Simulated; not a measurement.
## Geometry relaxation of TiMo$_{4}$S$_{8}$F$_{4}$ (part 1 of 3)

System: TiMo$_{4}$S$_{8}$F$_{4}$ (slab, 17 atoms in the cell).
Method: DFT PBE+D3(BJ), scalar-relativistic, plane waves, PAW, no spin polarisation.

The structure derives from an entry of the Crystallography Open Database. The input holds or restrains some coordinates. Forces given for the steps count only the free coordinates. It belongs to a series of runs on one base structure; here: 1 TiF4 a cell, tilted, over a top S site. Figures and captions count atoms from 1; the log counts them from 0 in places.

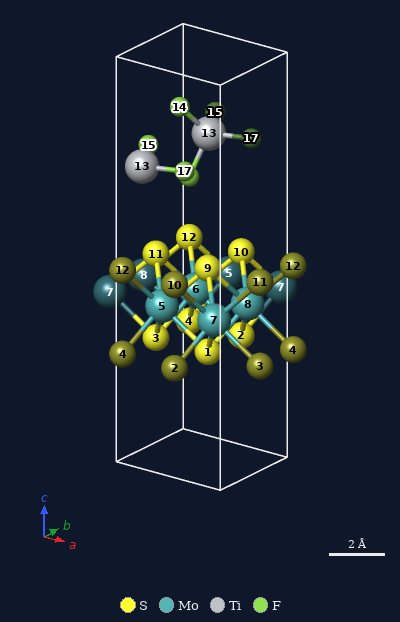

**Figure 1.** The input geometry (ball-and-stick view of the cell of the calculation, with the vacuum cut short, seen slightly off an axis; neighbours outside the cell are drawn fainter; atoms are numbered from 1 in the order of the input). An atom can appear more than once, as a periodic image.

## Input file
```yaml
crystal:
  lattice:
    - [6.3058975174, 0.0, 0.0]
    - [-3.1529487587, 5.4610674438, 0.0]
    - [0.0, 0.0, 23.8946323976]
  atoms:
    - { symbol: S, position: [0.6666666667, 0.3333333333, 0.3348032256] }
    - { symbol: S, position: [0.6666666667, 0.8333333333, 0.3348032256] }
    - { symbol: S, position: [0.1666666667, 0.3333333333, 0.3348032256] }
    - { symbol: S, position: [0.1666666667, 0.8333333333, 0.3348032256] }
    - { symbol: Mo, position: [0.3333333333, 0.1666666667, 0.4004245856] }
    - { symbol: Mo, position: [0.3333333333, 0.6666666667, 0.4004245856] }
    - { symbol: Mo, position: [0.8333333333, 0.1666666667, 0.4004245856] }
    - { symbol: Mo, position: [0.8333333333, 0.6666666667, 0.4004245856] }
    - { symbol: S, position: [0.6666666667, 0.3333333333, 0.4660452166] }
    - { symbol: S, position: [0.6666666667, 0.8333333333, 0.4660452166] }
    - { symbol: S, position: [0.1666666667, 0.3333333333, 0.4660452166] }
    - { symbol: S, position: [0.1666666667, 0.8333333333, 0.4660452166] }
    - { symbol: Ti, position: [0.2821430623, 0.9476235083, 0.6281736786] }
    - { symbol: F, position: [0.157172774, 0.7058273494, 0.6768624377] }
    - { symbol: F, position: [0.2015524009, 1.16790286, 0.6470649506] }
    - { symbol: F, position: [0.1666666667, 0.8333333333, 0.5610456319] }
    - { symbol: F, position: [0.603141074, 1.0833816429, 0.6277216942] }
basis:
  ecutwfc: 420
kpoints:
  mp_grid: { grid: [3, 3, 1] }
hamiltonian:
  xc: pbe
  dispersion: d3bj
scf:
  occupations: { method: gaussian, width: 0.05 }
output:
  forces: true
  eigenvalues: true
  write_density: true
  write_potential: true
  elf: true
  volumetric_format: npy
relax:
  adjacent_minimum: "off"
  f_tol: 0.04
  max_steps: 100
  constraints: [{ sites: [0, 1, 2, 3] }]
efield:
  axis: 3
  dipole_correction: true
  ramp_width: 0.04
```

Machine: 4 threads of Intel Xeon (Sapphire Rapids), 192 GiB of memory available, shared host.

Launch command:
```bash
dft run input.yaml --threads 4 --pin off --max-ram 10240MiB --backend cpu --events-out ev --progress --plain --runs-dir out
```

## Output
```
Engine: dft, x86_64-unknown-linux-gnu
Pseudopotentials: kind: paw
Pseudopotential: S, paw, valence charge 6, recommended cutoff 420 eV (normal), S.paw
Pseudopotential: Mo, paw, valence charge 14, recommended cutoff 420 eV (normal), Mo.paw
Pseudopotential: Ti, paw, valence charge 12, recommended cutoff 420 eV (normal), Ti.paw
Pseudopotential: F, paw, valence charge 7, recommended cutoff 420 eV (normal), F.paw
Functional definition: PBE
  parameter kappa = 0.804
  parameter beta = 0.06672455060314922
  exchange = pbe_x(kappa = kappa, mu = beta*pi^2/3)
  correlation = pbe_c(beta = beta)
Crystal: 17 atoms, lattice volume = 822.858 Å³
Basis set: ecut = 420 eV, 16099 PW (Γ), exchange–correlation on 90×90×320 points (8 copies of the dense FFT grid, shifted against one another)
Bands: 89, of which v1, the nominal top of the filled ones, is band 72 counted from 1 (71 counted from 0)
Symmetry: 1 space group operations
Space group: P1 (ITA 1), of the structure as read, at distance tolerance 9.4e-5 Å
k-points: 5 of 9 (time reversal used)
Non-local potential: S, projectors of the file, l = 0: 2, l = 1: 2, l = 2: 2
Non-local potential: Mo, projectors of the file, l = 0: 3, l = 1: 2, l = 2: 2, l = 3: 1
Non-local potential: Ti, projectors of the file, l = 0: 3, l = 1: 2, l = 2: 3, l = 3: 1
Non-local potential: F, projectors of the file, l = 0: 2, l = 1: 2, l = 2: 1
PAW form: soft (Blöchl's): semilocal exchange-correlation on the pseudo side does not see the compensation charge
PAW one-centre angular grid: S, 110 points (default); XC on 64 Gauss nodes
PAW one-centre angular grid: Mo, 590 points (default); XC on 64 Gauss nodes
PAW one-centre angular grid: Ti, 590 points (default); XC on 64 Gauss nodes
PAW one-centre angular grid: F, 110 points (default); XC on 64 Gauss nodes
Initial density: superposition of atomic densities (neutral atoms: chi_scale 0, normalization atom), corrected by the library's trained network
Initial wavefunctions: pseudopotential atomic-orbital guess
Functional: x = pbe(κ = 0.804, μ = 0.2195149727645171), c = pbe(β = 0.06672455060314922)
SCF iter   1: F=—  HF=-32793.372786 eV  |F-HF|=—  |Δ(HF+E_count)|=         —  Δρ=3.41e-3  dr2=2.04e-1  ethr=1.77e-3  p=-0.157 e·Å  D=-3.46e-2 V/Å  ΔV_dip=0.83 eV  dr2_dipole=5.39e-2  V_vac-E_F(+/−)=5.99/5.16 eV  ⟨swp⟩=7.8  Hψ=1966  notcnv=0
efield: sawtooth ramp at fractional position 0.9858 (placed from the atoms, in the widest stretch of the axis that holds none; the zero of the levels goes with the place), width 0.0400; the density the first Hamiltonian is built on has a dipole p = -0.157 e·Å; the dipole correction subtracts the counter field D = -3.46e-2 V/Å, which shifts the + side's vacuum level by +0.83 eV against the − side's; the planar-averaged density in the ramp window peaks in size at 4.4e-5 e/Å³
preconditioner: auto → Resta (q_TF=auto, 2.040 Å⁻¹)  ε∞=3.7  [insulator: Δε(μ)=1.731 eV  Ē_g=7.785 eV  σ=0.050 eV  W_gap=1.00  n_scr=110 (ndim 8)  ℏωp=12.7 eV  f_vac=0.629  D(μ)=0.00/eV (n_scr^D=0)  ε∞_Penn≈3.7  vacuum switching on, ρ_ref=4.4e-3 e/Å³]
SCF iter   2: F=—  HF=-32793.357628 eV  |F-HF|=—  |Δ(HF+E_count)|=   1.52e-2  Δρ=2.40e-3  dr2=1.07e-1  ethr=1.42e-4  p=-0.041 e·Å  D=-9.11e-3 V/Å  ΔV_dip=0.22 eV  dr2_dipole=5.80e-4  V_vac-E_F(+/−)=5.37/5.15 eV  ⟨swp⟩=2.6  Hψ=751  notcnv=0  defer=53
SCF iter   3: F=—  HF=-32793.350296 eV  |F-HF|=—  |Δ(HF+E_count)|=   7.33e-3  Δρ=1.32e-3  dr2=3.84e-2  ethr=7.41e-5  p=-0.041 e·Å  D=-9.12e-3 V/Å  ΔV_dip=0.22 eV  dr2_dipole=9.66e-3  V_vac-E_F(+/−)=5.31/5.09 eV  ⟨swp⟩=2.0  Hψ=583  notcnv=0  defer=53
SCF iter   4: F=—  HF=-32793.345748 eV  |F-HF|=—  |Δ(HF+E_count)|=   4.55e-3  Δρ=7.42e-4  dr2=1.15e-2  ethr=2.67e-5  p=0.016 e·Å  D=3.56e-3 V/Å  ΔV_dip=-0.08 eV  dr2_dipole=3.58e-4  V_vac-E_F(+/−)=5.03/5.12 eV  ⟨swp⟩=2.0  Hψ=576  notcnv=0  defer=53
SCF iter   5: F=—  HF=-32793.344450 eV  |F-HF|=—  |Δ(HF+E_count)|=   1.30e-3  Δρ=3.31e-4  dr2=1.78e-3  ethr=7.96e-6  p=0.032 e·Å  D=7.08e-3 V/Å  ΔV_dip=-0.17 eV  dr2_dipole=2.62e-10  V_vac-E_F(+/−)=4.97/5.14 eV  ⟨swp⟩=2.2  Hψ=577  notcnv=0  defer=53
SCF iter   6: F=—  HF=-32793.344614 eV  |F-HF|=—  |Δ(HF+E_count)|=   1.65e-4  Δρ=1.69e-4  dr2=2.94e-4  ethr=1.23e-6  p=0.035 e·Å  D=7.67e-3 V/Å  ΔV_dip=-0.18 eV  dr2_dipole=6.76e-6  V_vac-E_F(+/−)=4.96/5.14 eV  ⟨swp⟩=2.0  Hψ=570  notcnv=0  defer=53
SCF iter   7: F=—  HF=-32793.344698 eV  |F-HF|=—  |Δ(HF+E_count)|=   8.35e-5  Δρ=8.09e-5  dr2=1.05e-4  ethr=2.04e-7  p=0.038 e·Å  D=8.27e-3 V/Å  ΔV_dip=-0.20 eV  dr2_dipole=5.53e-6  V_vac-E_F(+/−)=4.95/5.15 eV  ⟨swp⟩=2.0  Hψ=652  notcnv=0  defer=53
SCF iter   8: F=-32793.344707 eV  HF=-32793.344706 eV  |F-HF|=1.22e-6  |Δ(HF+E_count)|=   7.89e-6  Δρ=3.07e-5  dr2=7.10e-6  ethr=2.78e-8  p=0.037 e·Å  D=8.23e-3 V/Å  ΔV_dip=-0.20 eV  dr2_dipole=2.30e-7  V_vac-E_F(+/−)=4.95/5.15 eV  ⟨swp⟩=18.8  Hψ=4560  notcnv=0
SCF 1 converged in 8 iterations: F = -32793.344707 eV  dr2 = 7.10e-6
  greatest PAW one-centre occupation: 0.999 electrons in one spin orbital (limit 2), on the Ti atom at site 12 (counted from 0), in its partial waves of l = 0
relax step   1: F+E_penalty+E_count = -32793.34470715 eV  Δ(F+E_penalty+E_count) = +0.000e0 eV  max|allowed force component| = 2.104e0 eV/Å  Δτ_max = 0.0000 Å  (8 SCF iters, dr2 threshold 4.00e-5 eV, accepted)
Initial density: handed on by an earlier stage of this run
Initial wavefunctions: those handed on with the density
iter 1 solved again at ethr=1.52e-4 eV; its pass at ethr=3.10e-3 eV (dr2=2.19e-1 eV) is discarded
SCF iter   1: F=—  HF=-32793.722724 eV  |F-HF|=—  |Δ(HF+E_count)|=         —  Δρ=6.39e-3  dr2=2.20e-1  ethr=1.52e-4  p=0.037 e·Å  D=8.23e-3 V/Å  ΔV_dip=-0.20 eV  dr2_dipole=1.24e-4  V_vac-E_F(+/−)=4.95/5.14 eV  ⟨swp⟩=2.0  Hψ=1626  notcnv=0  defer=51
efield: sawtooth ramp at fractional position 0.9858 (handed on by an earlier solve), width 0.0400; the density the first Hamiltonian is built on has a dipole p = 0.037 e·Å; the dipole correction subtracts the counter field D = 8.23e-3 V/Å, which shifts the + side's vacuum level by -0.20 eV against the − side's; the planar-averaged density in the ramp window peaks in size at 2.5e-6 e/Å³
preconditioner: auto → Resta (q_TF=auto, 2.040 Å⁻¹)  ε∞=3.7  [insulator: Δε(μ)=1.593 eV  Ē_g=7.787 eV  σ=0.050 eV  W_gap=1.00  n_scr=110 (ndim 8)  ℏωp=12.7 eV  f_vac=0.630  D(μ)=0.00/eV (n_scr^D=0)  ε∞_Penn≈3.7  vacuum switching on, ρ_ref=4.4e-3 e/Å³]
SCF iter   2: F=—  HF=-32793.684431 eV  |F-HF|=—  |Δ(HF+E_count)|=   3.83e-2  Δρ=3.68e-3  dr2=7.04e-2  ethr=1.52e-4  p=0.036 e·Å  D=7.86e-3 V/Å  ΔV_dip=-0.19 eV  dr2_dipole=5.94e-6  V_vac-E_F(+/−)=5.00/5.19 eV  ⟨swp⟩=2.4  Hψ=758  notcnv=0  defer=51
SCF iter   3: F=—  HF=-32793.682287 eV  |F-HF|=—  |Δ(HF+E_count)|=   2.14e-3  Δρ=2.51e-3  dr2=4.88e-2  ethr=4.89e-5  p=0.041 e·Å  D=9.10e-3 V/Å  ΔV_dip=-0.22 eV  dr2_dipole=2.28e-5  V_vac-E_F(+/−)=4.91/5.12 eV  ⟨swp⟩=2.0  Hψ=797  notcnv=0  defer=53
SCF iter   4: F=—  HF=-32793.676443 eV  |F-HF|=—  |Δ(HF+E_count)|=   5.84e-3  Δρ=6.52e-4  dr2=5.47e-3  ethr=3.39e-5  p=0.043 e·Å  D=9.53e-3 V/Å  ΔV_dip=-0.23 eV  dr2_dipole=2.80e-10  V_vac-E_F(+/−)=4.92/5.15 eV  ⟨swp⟩=2.0  Hψ=725  notcnv=0  defer=52
SCF iter   5: F=—  HF=-32793.676382 eV  |F-HF|=—  |Δ(HF+E_count)|=   6.09e-5  Δρ=4.40e-4  dr2=3.00e-3  ethr=3.80e-6  p=0.044 e·Å  D=9.68e-3 V/Å  ΔV_dip=-0.23 eV  dr2_dipole=1.46e-6  V_vac-E_F(+/−)=4.92/5.15 eV  ⟨swp⟩=2.0  Hψ=584  notcnv=0  defer=52
SCF iter   6: F=—  HF=-32793.676193 eV  |F-HF|=—  |Δ(HF+E_count)|=   1.88e-4  Δρ=2.13e-4  dr2=4.47e-4  ethr=2.08e-6  p=0.045 e·Å  D=9.90e-3 V/Å  ΔV_dip=-0.24 eV  dr2_dipole=1.19e-7  V_vac-E_F(+/−)=4.91/5.15 eV  ⟨swp⟩=1.8  Hψ=509  notcnv=0  defer=52
SCF iter   7: F=-32793.676136 eV  HF=-32793.676158 eV  |F-HF|=2.24e-5  |Δ(HF+E_count)|=   3.54e-5  Δρ=6.13e-5  dr2=4.52e-5  ethr=6.94e-8  p=0.046 e·Å  D=1.01e-2 V/Å  ΔV_dip=-0.24 eV  dr2_dipole=4.59e-9  V_vac-E_F(+/−)=4.91/5.15 eV  ⟨swp⟩=19.0  Hψ=4771  notcnv=0
SCF 2 converged in 7 iterations: F = -32793.676136 eV  dr2 = 4.52e-5
relax step   2: F+E_penalty+E_count = -32793.67613556 eV  Δ(F+E_penalty+E_count) = -3.314e-1 eV  max|allowed force component| = 8.732e-1 eV/Å  Δτ_max = 0.1911 Å  (7 SCF iters, dr2 threshold 1.00e-4 eV, accepted)
[... from here on the SCF iterations and repeated set-up lines of each step are left out, up to the last step ...]
SCF 3 converged in 7 iterations: F = -32793.792077 eV  dr2 = 6.11e-6
relax step   3: F+E_penalty+E_count = -32793.79207702 eV  Δ(F+E_penalty+E_count) = -1.159e-1 eV  max|allowed force component| = 4.557e-1 eV/Å  Δτ_max = 0.1948 Å  (7 SCF iters, dr2 threshold 4.77e-5 eV, accepted)
SCF 4 converged in 7 iterations: F = -32793.858239 eV  dr2 = 1.08e-5
relax step   4: F+E_penalty+E_count = -32793.85823947 eV  Δ(F+E_penalty+E_count) = -6.616e-2 eV  max|allowed force component| = 3.082e-1 eV/Å  Δτ_max = 0.1949 Å  (7 SCF iters, dr2 threshold 3.58e-5 eV, accepted)
SCF 5 converged in 7 iterations: F = -32793.905203 eV  dr2 = 1.61e-5
relax step   5: F+E_penalty+E_count = -32793.90520258 eV  Δ(F+E_penalty+E_count) = -4.696e-2 eV  max|allowed force component| = 2.033e-1 eV/Å  Δτ_max = 0.2000 Å  (7 SCF iters, dr2 threshold 2.59e-5 eV, accepted)
SCF 6 converged in 7 iterations: F = -32793.937498 eV  dr2 = 8.34e-6
relax step   6: F+E_penalty+E_count = -32793.93749770 eV  Δ(F+E_penalty+E_count) = -3.230e-2 eV  max|allowed force component| = 1.371e-1 eV/Å  Δτ_max = 0.2000 Å  (7 SCF iters, dr2 threshold 1.80e-5 eV, accepted)
SCF 7 converged in 10 iterations: F = -32793.957588 eV  dr2 = 4.97e-8
relax step   7: F+E_penalty+E_count = -32793.95758849 eV  Δ(F+E_penalty+E_count) = -2.009e-2 eV  max|allowed force component| = 2.614e-1 eV/Å  Δτ_max = 0.1954 Å  (10 SCF iters, dr2 threshold 8.18e-6 eV, accepted)
SCF 8 converged in 7 iterations: F = -32793.976762 eV  dr2 = 6.89e-6
relax step   8: F+E_penalty+E_count = -32793.97676228 eV  Δ(F+E_penalty+E_count) = -1.917e-2 eV  max|allowed force component| = 2.182e-1 eV/Å  Δτ_max = 0.1926 Å  (7 SCF iters, dr2 threshold 3.11e-5 eV, accepted)
SCF 9 converged in 7 iterations: F = -32793.999805 eV  dr2 = 2.30e-5
relax step   9: F+E_penalty+E_count = -32793.99980544 eV  Δ(F+E_penalty+E_count) = -2.304e-2 eV  max|allowed force component| = 4.330e-2 eV/Å  Δτ_max = 0.2000 Å  (7 SCF iters, dr2 threshold 3.32e-5 eV, accepted)
SCF 10 converged in 10 iterations: F = -32794.017062 eV  dr2 = 4.00e-8
relax step  10: F+E_penalty+E_count = -32794.01706233 eV  Δ(F+E_penalty+E_count) = -1.726e-2 eV  max|allowed force component| = 1.808e-1 eV/Å  Δτ_max = 0.1926 Å  (10 SCF iters, accepted)
SCF 11 converged in 8 iterations: F = -32794.033372 eV  dr2 = 1.67e-6
relax step  11: F+E_penalty+E_count = -32794.03337217 eV  Δ(F+E_penalty+E_count) = -1.631e-2 eV  max|allowed force component| = 1.554e-1 eV/Å  Δτ_max = 0.1950 Å  (8 SCF iters, dr2 threshold 2.04e-6 eV, accepted)
SCF 12 converged in 7 iterations: F = -32794.047415 eV  dr2 = 8.57e-6
relax step  12: F+E_penalty+E_count = -32794.04741538 eV  Δ(F+E_penalty+E_count) = -1.404e-2 eV  max|allowed force component| = 1.569e-1 eV/Å  Δτ_max = 0.1990 Å  (7 SCF iters, dr2 threshold 1.78e-5 eV, accepted)
SCF 13 converged in 7 iterations: F = -32794.060233 eV  dr2 = 1.04e-5
relax step  13: F+E_penalty+E_count = -32794.06023264 eV  Δ(F+E_penalty+E_count) = -1.282e-2 eV  max|allowed force component| = 1.794e-1 eV/Å  Δτ_max = 0.1976 Å  (7 SCF iters, dr2 threshold 1.82e-5 eV, accepted)
SCF 14 converged in 7 iterations: F = -32794.071409 eV  dr2 = 8.57e-6
relax step  14: F+E_penalty+E_count = -32794.07140871 eV  Δ(F+E_penalty+E_count) = -1.118e-2 eV  max|allowed force component| = 2.061e-1 eV/Å  Δτ_max = 0.1989 Å  (7 SCF iters, dr2 threshold 3.22e-5 eV, accepted)
SCF 15 converged in 7 iterations: F = -32794.078510 eV  dr2 = 9.08e-6
relax step  15: F+E_penalty+E_count = -32794.07851015 eV  Δ(F+E_penalty+E_count) = -7.101e-3 eV  max|allowed force component| = 2.594e-1 eV/Å  Δτ_max = 0.1975 Å  (7 SCF iters, dr2 threshold 4.25e-5 eV, accepted)
SCF 16 converged in 6 iterations: F = -32794.083338 eV  dr2 = 4.51e-5
relax step  16: F+E_penalty+E_count = -32794.08333840 eV  Δ(F+E_penalty+E_count) = -4.828e-3 eV  max|allowed force component| = 8.564e-2 eV/Å  Δτ_max = 0.1021 Å  (6 SCF iters, dr2 threshold 6.73e-5 eV, accepted)
SCF 17 converged in 10 iterations: F = -32794.087190 eV  dr2 = 5.15e-8
relax step  17: F+E_penalty+E_count = -32794.08719031 eV  Δ(F+E_penalty+E_count) = -3.852e-3 eV  max|allowed force component| = 1.796e-2 eV/Å  Δτ_max = 0.1952 Å  (10 SCF iters, accepted)
SCF iter   1: F=—  HF=-32794.113045 eV  |F-HF|=—  |Δ(HF+E_count)|=         —  Δρ=4.35e-3  dr2=9.75e-2  ethr=6.89e-4  p=-0.081 e·Å  D=-1.77e-2 V/Å  ΔV_dip=0.42 eV  dr2_dipole=1.98e-5  V_vac-E_F(+/−)=5.45/5.03 eV  ⟨swp⟩=4.2  Hψ=1147  notcnv=0  defer=27
efield: sawtooth ramp at fractional position 0.9858 (handed on by an earlier solve), width 0.0400; the density the first Hamiltonian is built on has a dipole p = -0.081 e·Å; the dipole correction subtracts the counter field D = -1.77e-2 V/Å, which shifts the + side's vacuum level by +0.42 eV against the − side's; the planar-averaged density in the ramp window peaks in size at 2.3e-6 e/Å³
preconditioner: auto → Resta (q_TF=auto, 2.040 Å⁻¹)  ε∞=3.7  [insulator: Δε(μ)=1.776 eV  Ē_g=7.757 eV  σ=0.050 eV  W_gap=1.00  n_scr=110 (ndim 8)  ℏωp=12.7 eV  f_vac=0.630  D(μ)=0.00/eV (n_scr^D=0)  ε∞_Penn≈3.7  vacuum switching on, ρ_ref=4.4e-3 e/Å³]
SCF iter   2: F=—  HF=-32794.091514 eV  |F-HF|=—  |Δ(HF+E_count)|=   2.15e-2  Δρ=2.25e-3  dr2=2.39e-2  ethr=6.77e-5  p=-0.083 e·Å  D=-1.83e-2 V/Å  ΔV_dip=0.44 eV  dr2_dipole=2.31e-6  V_vac-E_F(+/−)=5.46/5.03 eV  ⟨swp⟩=2.0  Hψ=774  notcnv=0  defer=34
SCF iter   3: F=—  HF=-32794.092170 eV  |F-HF|=—  |Δ(HF+E_count)|=   6.56e-4  Δρ=1.82e-3  dr2=2.37e-2  ethr=1.66e-5  p=-0.080 e·Å  D=-1.76e-2 V/Å  ΔV_dip=0.42 eV  dr2_dipole=5.88e-5  V_vac-E_F(+/−)=5.45/5.03 eV  ⟨swp⟩=2.0  Hψ=746  notcnv=0  defer=34
SCF iter   4: F=—  HF=-32794.088019 eV  |F-HF|=—  |Δ(HF+E_count)|=   4.15e-3  Δρ=3.71e-4  dr2=7.06e-4  ethr=1.65e-5  p=-0.083 e·Å  D=-1.83e-2 V/Å  ΔV_dip=0.44 eV  dr2_dipole=1.59e-6  V_vac-E_F(+/−)=5.47/5.03 eV  ⟨swp⟩=2.0  Hψ=666  notcnv=0  defer=34
SCF iter   5: F=—  HF=-32794.088106 eV  |F-HF|=—  |Δ(HF+E_count)|=   8.71e-5  Δρ=2.12e-4  dr2=5.34e-4  ethr=4.91e-7  p=-0.083 e·Å  D=-1.82e-2 V/Å  ΔV_dip=0.43 eV  dr2_dipole=2.14e-6  V_vac-E_F(+/−)=5.46/5.03 eV  ⟨swp⟩=2.8  Hψ=681  notcnv=0  defer=34
SCF iter   6: F=—  HF=-32794.088063 eV  |F-HF|=—  |Δ(HF+E_count)|=   4.29e-5  Δρ=7.84e-5  dr2=9.02e-5  ethr=3.71e-7  p=-0.083 e·Å  D=-1.82e-2 V/Å  ΔV_dip=0.44 eV  dr2_dipole=2.55e-9  V_vac-E_F(+/−)=5.47/5.03 eV  ⟨swp⟩=2.0  Hψ=591  notcnv=0  defer=34
SCF iter   7: F=—  HF=-32794.087818 eV  |F-HF|=—  |Δ(HF+E_count)|=   2.45e-4  Δρ=3.27e-5  dr2=5.42e-6  ethr=6.26e-8  p=-0.083 e·Å  D=-1.83e-2 V/Å  ΔV_dip=0.44 eV  dr2_dipole=9.86e-9  V_vac-E_F(+/−)=5.47/5.03 eV  ⟨swp⟩=2.2  Hψ=659  notcnv=0  defer=34
SCF iter   8: F=—  HF=-32794.087821 eV  |F-HF|=—  |Δ(HF+E_count)|=   2.66e-6  Δρ=9.47e-6  dr2=7.63e-7  ethr=3.76e-9  p=-0.083 e·Å  D=-1.83e-2 V/Å  ΔV_dip=0.44 eV  dr2_dipole=8.60e-8  V_vac-E_F(+/−)=5.47/5.03 eV  ⟨swp⟩=2.0  Hψ=610  notcnv=0  defer=34
SCF iter   9: F=—  HF=-32794.087821 eV  |F-HF|=—  |Δ(HF+E_count)|=   3.29e-7  Δρ=4.76e-6  dr2=4.04e-7  ethr=5.30e-10  p=-0.083 e·Å  D=-1.83e-2 V/Å  ΔV_dip=0.44 eV  dr2_dipole=5.84e-8  V_vac-E_F(+/−)=5.47/5.03 eV  ⟨swp⟩=2.0  Hψ=652  notcnv=0  defer=34
SCF iter  10: F=-32794.087821 eV  HF=-32794.087821 eV  |F-HF|=2.28e-9  |Δ(HF+E_count)|=   8.73e-9  Δρ=1.42e-6  dr2=2.61e-8  ethr=6.94e-11  p=-0.083 e·Å  D=-1.83e-2 V/Å  ΔV_dip=0.44 eV  dr2_dipole=2.84e-9  V_vac-E_F(+/−)=5.47/5.03 eV  ⟨swp⟩=16.0  Hψ=3772  notcnv=0
SCF 18 converged in 10 iterations: F = -32794.087821 eV  dr2 = 2.61e-8
relax step  18: F+E_penalty+E_count = -32794.08782146 eV  Δ(F+E_penalty+E_count) = -6.312e-4 eV  max|allowed force component| = 1.763e-2 eV/Å  Δτ_max = 0.1242 Å  (10 SCF iters, accepted)
```

The PBE+D3(BJ) relaxation behind this (17 atoms in its input) took 4.3 min (wall time) on 4 threads of Intel Xeon Platinum 8488C (Sapphire Rapids). The machine was shared, and the program was a development build.
